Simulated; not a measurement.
# Debugging a many-body input for TlBr (Pm-3m)

What is wrong with this input for TlBr (Pm-3m)?

Main program and level: unnamed code; G0W0 on PBE, plane waves, PAW; PAW set soft_1.

### Step 1. The starting structure

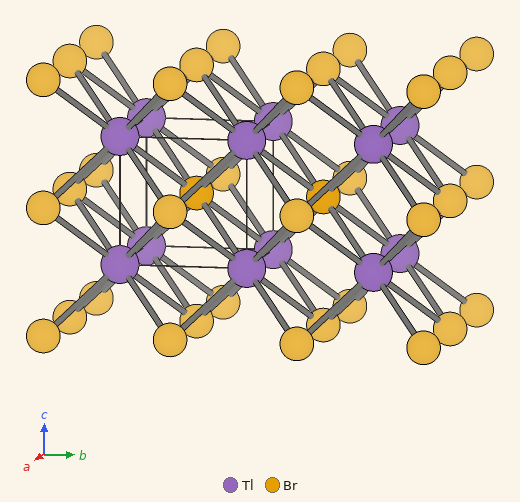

The cell as given, slightly off an axis (thallium purple, bromine orange). 1×2×1 cells are drawn. Some periodic images of atoms are drawn too.

The cell and positions come from the Crystallography Open Database and are kept as given unless a step says otherwise. Spin-orbit coupling is left out unless a step names it.

### Step 2. First try

File input.yaml:

```yaml
crystal:
  lattice:
    - [3.98, 0.0, 0.0]
    - [0.0, 3.98, 0.0]
    - [0.0, 0.0, 3.98]
  atoms:
    - { symbol: Tl, position: [0.0, 0.0, 0.0] }
    - { symbol: Br, position: [0.5, 0.5, 0.5] }
kpoints:
  mp_grid: { grid: [4, 4, 4] }
hamiltonian:
  xc: pbe
  pseudopotentials: { kind: paw, paw: { folder: soft_1 } }
scf:
  occupations: { method: fixed }
gw:
  n_empty_bands: 102
  ecut_chi: 10
  qp_bands: [v2, c2]
  qp_kpoints: band_edges
  screening: { model: contour_deformation }
```

Started as:

```bash
> dft run input.yaml --threads 24 --pin off --max-ram 82944MiB --backend cuda --events-out ev --progress --plain --runs-dir out --devices 1 --max-vram 78GiB
```

Numbers of over 12 decimals in the logs are rounded to 6 here.

The log of the run:

```text
GPUs: using 1 of 1 available (devices: 1).
Engine: dft, aarch64-unknown-linux-gnu
Pseudopotentials: kind: paw
Pseudopotential: Tl, paw, valence charge 13, recommended cutoff 420 eV (normal), soft_1/Tl.paw
Pseudopotential: Br, paw, valence charge 7, recommended cutoff 420 eV (normal), soft_1/Br.paw
Functional definition: PBE
  parameter kappa = 0.804
  parameter beta = 0.066725
  exchange = pbe_x(kappa = kappa, mu = beta*pi^2/3)
  correlation = pbe_c(beta = beta)
device memory: the entry about to start is reckoned to put 0.5 GiB on a device that reports 180.3 GiB free (of which the cap on the GPU budget leaves the run 78.0 GiB)
GPU FFT provider: cuFFT
GPU libraries: cuBLAS 13.8.1, cuFFT 12.4.0, cuSOLVER 12.3.2
GPU matrix products: emulated (plane waves: as basis.precision tells), large ones in fixed point in workspaces of 1.00 GiB
Crystal: 2 atoms, lattice volume = 63.045 Å³
Basis set: ecut = 420 eV, 1237 PW (Γ)
Bands: 14, of which v1, the nominal top of the filled ones, is band 10 counted from 1 (9 counted from 0)
Symmetry: 48 space group operations
Space group: Pm-3m (ITA 221), of the structure as read, at distance tolerance 4.0e-5 Å
k-points: 10 of 64
Non-local potential: Tl, projectors of the file, l = 0: 2, l = 1: 2, l = 2: 2, l = 3: 1
Non-local potential: Br, projectors of the file, l = 0: 2, l = 1: 2, l = 2: 2
PAW form: soft (Blöchl's): semilocal exchange-correlation on the pseudo side does not see the compensation charge
PAW one-centre angular grid: Tl, 590 points (default); XC on 64 Gauss nodes
PAW one-centre angular grid: Br, 110 points (default); XC on 64 Gauss nodes
Initial density: superposition of atomic densities (chi_scale 0.1, normalization cell, long waves kept (reshape's long-wave potential 0.00 eV rms))
Initial wavefunctions: pseudopotential atomic-orbital guess
GPU buffer pool allocated for 19683 grid points (all kernels)
GPU transforms: local potential and band sums: pruned to the plane-wave sphere, on 27×27×27
Functional: x = pbe(κ = 0.804, μ = 0.219515), c = pbe(β = 0.066725)
SCF iter   1: F=—  HF=-14231.555894 eV  |F-HF|=—  |Δ(HF+E_count)|=         —  Δρ=2.98e-2  dr2=1.04e0  ethr=3.10e-3  ⟨swp⟩=4.0  Hψ=651  notcnv=0  defer=10
preconditioner: auto → Resta (q_TF=auto, 2.253 Å⁻¹)  ε∞=3.4  [insulator: Δε(μ)=1.374 eV  Ē_g=13.554 eV  n_scr=18 (ndim 8)  ℏωp=20.9 eV  f_vac=0.000  ε∞_Penn≈3.4]
SCF iter   2: F=—  HF=-14231.200720 eV  |F-HF|=—  |Δ(HF+E_count)|=   3.55e-1  Δρ=9.32e-3  dr2=9.52e-2  ethr=3.10e-3  ⟨swp⟩=3.0  Hψ=329  notcnv=0  defer=17
SCF iter   3: F=—  HF=-14231.168763 eV  |F-HF|=—  |Δ(HF+E_count)|=   3.20e-2  Δρ=3.39e-3  dr2=7.16e-3  ethr=4.76e-4  ⟨swp⟩=2.9  Hψ=314  notcnv=0  defer=18
SCF iter   4: F=—  HF=-14231.167881 eV  |F-HF|=—  |Δ(HF+E_count)|=   8.82e-4  Δρ=4.27e-4  dr2=1.41e-4  ethr=3.58e-5  ⟨swp⟩=2.9  Hψ=253  notcnv=0  defer=17
SCF iter   5: F=—  HF=-14231.168003 eV  |F-HF|=—  |Δ(HF+E_count)|=   1.22e-4  Δρ=1.12e-4  dr2=5.16e-6  ethr=7.03e-7  ⟨swp⟩=2.0  Hψ=263  notcnv=0  defer=17
SCF iter   6: F=—  HF=-14231.168011 eV  |F-HF|=—  |Δ(HF+E_count)|=   8.32e-6  Δρ=2.13e-5  dr2=2.71e-7  ethr=2.58e-8  ⟨swp⟩=2.0  Hψ=229  notcnv=0  defer=2
SCF iter   7: F=-14231.168012 eV  HF=-14231.168012 eV  |F-HF|=8.70e-9  |Δ(HF+E_count)|=   5.17e-7  Δρ=3.69e-6  dr2=6.89e-9  ethr=5.00e-10  ⟨swp⟩=5.8  Hψ=643  notcnv=0
SCF 1 converged in 7 iterations: F = -14231.168012 eV  dr2 = 6.89e-9
[...]
device memory: the entry about to start is reckoned to put 0.5 GiB on a device that reports 182.5 GiB free (of which the cap on the GPU budget leaves the run 78.0 GiB)
NSCF: frozen V_eff on 10 k-points, pencils in batches of 32, up to order 56
[...]
device memory: the entry about to start is reckoned to put 6.2 GiB on a device that reports 182.5 GiB free (of which the cap on the GPU budget leaves the run 78.0 GiB)
NSCF: frozen V_eff on 10 k-points
G₀W₀ screening: q 1/10
[... further progress lines ...]
SCF converged after 7 iterations
Free energy (F): -14231.168012 eV
Harris-Foulkes:  -14231.168012 eV  (|F-HF|=8.70e-9)
Internal energy: -14231.168012 eV  (E = F + TS)
E sigma→0 (E₀):  -14231.168012 eV
Fermi energy:    5.256802 eV
--- Per-component energies (eV) ---
  E_band       = -39.532044
  E_kinetic    = 396.679607
  E_local      = -1134.856847  (includes V_loc(G=0)·N_el)
  E_nonlocal   = 367.485200
  E_hartree    = 403.369326
  E_xc         = -383.876266
  E_vxc        = -232.956517  (∫ρ·V_xc dr)
  E_paw        = -12497.018359  (= ΣΔE_a)
  E_vpaw       = -242.623873  (= ΣTr[D̂ρ^β])
  E_aug_tail   = -0.000044  (compensation charges beyond the density's cutoff)
  E_ewald      = -1382.950630
  E_smearing   = -0.000000  (= −TS)
  E_closure    = 0.000000  (closes the sum)
  Σ components = -14231.168012   (vs F -14231.168012, Δ=0.00e0)
--- Band table (eV; the first three rows and the last of 10) ---
  k-point 0: bands = [... 6 lower, 0.5985, 3.9569, 3.9569, 3.9569, 12.2652, 12.2652, 12.4815, 12.4815]
  k-point 1: bands = [... 6 lower, 0.1454, 4.1931, 4.1931, 4.3374, 9.3343, 11.7400, 11.7400, 12.6412]
  k-point 2: bands = [... 6 lower, -0.2869, 4.4580, 4.4580, 5.2568, 7.1120, 11.0190, 11.0190, 13.2640]
  k-point 9: bands = [... 6 lower, 2.4911, 3.3394, 3.3394, 3.3394, 7.3945, 7.3945, 7.3945, 18.0671]
--- G₀W₀: contour deformation, 6 samples at zero and on the imaginary axis and 1 off it, 64 q-points, 102 empty bands' worth ---
  eigenvalues of the whole cell's RPA ε∞ on this k-mesh (on a slab, of 1 + 4πα/V) = 7.6031, 7.6031, 7.6031; static W/v taken at q = 0 is 0.131525
  bands read: the sum over 112 bands ends inside a degenerate multiplet in 3 slots, whose members it reads at an even weight; the widest, k=0: bands 112 to 114 (counted from 1) at 1/3 each
  gw.qp_kpoints: band_edges: 4 of 10 stored k-points solved, in 1 pass; an edge of the gap read off the rows below is read off those points alone
    valence top: of the k-points left out ik 6 came nearest to being solved in a further pass, in band 10 (counted from 1, as in the quasiparticle table): it holds the edge there only if its correction is more favourable than any solved in that band by at least 0.575 eV; those differ by 0.536 eV
    conduction bottom: of the k-points left out ik 8 came nearest to being solved in a further pass, in band 12 (counted from 1, as in the quasiparticle table): it holds the edge there only if its correction is more favourable than any solved in that band by at least 1.527 eV; those differ by 0.361 eV
    ik  band        ε_KS         Σx   Σc(E_QP)       V_xc       Z   E_QP_lin       E_QP  E_QP is
     2     9      4.4580   -19.7109     3.1152   -16.1094  0.7910     3.9663     3.9716  root
     2    10      5.2568   -18.9958     2.2670   -16.6677  0.8114     5.1957     5.1958  root
     2    11      7.1120    -6.8242    -2.8245   -10.2417  0.8257     7.7106     7.7050  root
     2    12     11.0190    -6.5955    -3.5355   -11.0529  0.8022    11.9639    11.9408  root
     3     9      4.3413   -19.3973     3.1436   -15.7702  0.7889     3.8523     3.8578  root
     3    10      4.8888   -19.1583     2.5750   -16.3492  0.8038     4.6537     4.6547  root
     3    11      8.8762    -6.9018    -3.1624   -10.7996  0.8186     9.6219     9.6116  root
     3    12     10.6990    -8.4421    -3.5542   -12.8337  0.7947    11.5571    11.5363  root
     5     9      2.3279   -17.0061     3.5832   -12.8757  0.7465     1.7695     1.7808  root
     5    10      4.5420   -19.5856     3.1173   -16.0117  0.7914     4.0808     4.0854  root
     5    11     10.1259    -8.6348    -3.4195   -12.8899  0.7984    10.9780    10.9614  root
     5    12     10.1259    -8.6348    -3.4195   -12.8899  0.7984    10.9780    10.9614  root
     9     9      3.3394   -19.0122     3.3943   -15.0207  0.7702     2.7315     2.7422  root
     9    10      3.3394   -19.0122     3.3943   -15.0207  0.7702     2.7315     2.7422  root
     9    11      7.3945    -6.0888    -2.8978    -9.5470  0.8246     7.9601     7.9550  root
     9    12      7.3945    -6.0888    -2.8978    -9.5470  0.8246     7.9601     7.9550  root
```

Elapsed: 2.5 s, on 1 × NVIDIA GB200 (shared by 2 runs) with 24 threads of Arm Neoverse V2, shared host; peak memory 1.2 GiB; 4.5 s of CPU time.

**Diagnosis.**

The run ended normally, though the input holds a fault or crude settings.

The fault: screening cutoff of 10 eV. Nearly all local fields and short-range correlation are left out.

It printed a gap of 2.51 eV, which is an artefact of the settings.

### Step 3. A better input

Now the one-shot GW correction: screening in the RPA, then the self-energy of the levels asked for. This step takes PAW set soft_1 files.

input.yaml: that of step 2 with these lines changed.

```diff
@@ -16,4 +16,4 @@
 gw:
-  n_empty_bands: 102
-  ecut_chi: 10
+  n_empty_bands: 188
+  ecut_chi: 120
   qp_bands: [v2, c2]
```

The log of the run:

```text
GPUs: using 1 of 1 available (devices: 1).
[...]
GPU FFT provider: cuFFT
GPU libraries: cuBLAS 13.8.1, cuFFT 12.4.0, cuSOLVER 12.3.2
[...]
Crystal: 2 atoms, lattice volume = 63.045 Å³
Basis set: ecut = 420 eV, 1237 PW (Γ)
Bands: 14, of which v1, the nominal top of the filled ones, is band 10 counted from 1 (9 counted from 0)
Symmetry: 48 space group operations
[...]
k-points: 10 of 64
[...]
GPU buffer pool allocated for 19683 grid points (all kernels)
[...]
SCF iter   1: F=—  HF=-14231.555894 eV  |F-HF|=—  |Δ(HF+E_count)|=         —  Δρ=2.98e-2  dr2=1.04e0  ethr=3.10e-3  ⟨swp⟩=4.0  Hψ=651  notcnv=0  defer=10
[...]
SCF iter   7: F=-14231.168012 eV  HF=-14231.168012 eV  |F-HF|=8.70e-9  |Δ(HF+E_count)|=   5.17e-7  Δρ=3.69e-6  dr2=6.89e-9  ethr=5.00e-10  ⟨swp⟩=5.8  Hψ=643  notcnv=0
SCF 1 converged in 7 iterations: F = -14231.168012 eV  dr2 = 6.89e-9
[...]
2     9      4.4580   -19.7109     2.7400   -16.1094  0.7332     3.5743     3.5964  root
     2    10      5.2568   -18.9958     1.5173   -16.6677  0.7608     4.4307     4.4460  root
     2    11      7.1120    -6.8242    -3.2608   -10.2417  0.8021     7.2691     7.2687  root
     2    12     11.0190    -6.5955    -4.0628   -11.0529  0.7737    11.4174    11.4135  root
     3     9      4.3413   -19.3973     2.7642   -15.7702  0.7314     3.4556     3.4784  root
     3    10      4.8888   -19.1583     1.9709   -16.3492  0.7508     4.0325     4.0506  root
     3    11      8.8762    -6.9018    -3.6445   -10.7996  0.7934     9.1307     9.1296  root
     3    12     10.6990    -8.4421    -4.0436   -12.8337  0.7608    11.0510    11.0470  root
[...]
9     9      3.3394   -19.0122     3.0674   -15.0207  0.7163     2.3833     2.4153  root
     9    10      3.3394   -19.0122     3.0674   -15.0207  0.7163     2.3833     2.4153  root
     9    11      7.3945    -6.0888    -3.3143    -9.5470  0.8012     7.5389     7.5385  root
     9    12      7.3945    -6.0888    -3.3143    -9.5470  0.8012     7.5389     7.5385  root
[key lines of the parts left out:]
SCF converged after 7 iterations
Free energy (F): -14231.168012 eV
Fermi energy:    5.256802 eV
```

Wall time 2.7 s (1 × NVIDIA GB200 (shared by 2 runs) with 24 threads); peak memory 1.2 GiB; 6 s of CPU time.

Numbers from this step:

```yaml
bands_summed: 198
rpa_eps_infinity_on_this_mesh_eigenvalues: 6.580, 6.580, 6.580
plane_waves_in_the_screening_matrix: 179
q_points_in_the_mesh: 64
g0w0_gap_on_the_mesh: 2.823 eV
k_of_the_valence_top: 0, 0, -0.5
k_of_the_conduction_bottom: 0, 0, -0.5
starting_gap_on_the_mesh: 1.855 eV
z_at_the_valence_top: 0.7608
z_at_the_conduction_bottom: 0.8021
least_direct_g0w0_gap_on_the_computed_points: 2.823 eV
```

The gap on the mesh goes from 1.86 eV to 2.82 eV, a correction of +0.97 eV. Between the two edge states, bare exchange in place of the xc potential would open the gap by 5.75 eV, and correlation takes back 4.78 eV.

### Step 4. Results

```yaml
first_try: converged after 2.5 s
better_run: G0W0 gap on the mesh 2.82 eV (4×4×4 mesh, 188 empty bands, screening to 120 eV, PAW set soft_1 files)
```

What this shows: The second run differs in: empty bands and screening cutoff (eV). Bands and cutoff are finite, so the gap is not at the basis limit. The miss can reach some tenths of an eV and take either sign; the mesh is an error of its own. The 4×4×4 mesh is coarse for this cell (its supercell is 16 Å along the shortest edge). The RPA ε∞ on it, from the PBE start, is 6.58; such meshes misread the long-range screening, most where the gap is narrow. Where an edge is built on 6p states of lead, bismuth or thallium, scalar-relativistic gaps usually stand too wide, by a few tenths to over one eV. The many-body steps are scalar-relativistic: spin-orbit coupling is not in them.

[Paths, hosts, dates, memory and timing lines, banners, echoed tables and standing remarks are left out of the program output.]

[Logs are printed without paths, hosts, clocks, repeated set-up lines and the standing remarks that a program may print on its own settings, such as how far it seeks lower states.]

[Runs of the session that timed out or met a known fault of the program may be left out.]

[Cells called generated may have been cut or substituted from an entry of the Crystallography Open Database or the Materials Project.]

[Hosts, paths, dates, database ids (printed as entryN), source tags and the programs' standing remarks are cut or masked in the printed files.]
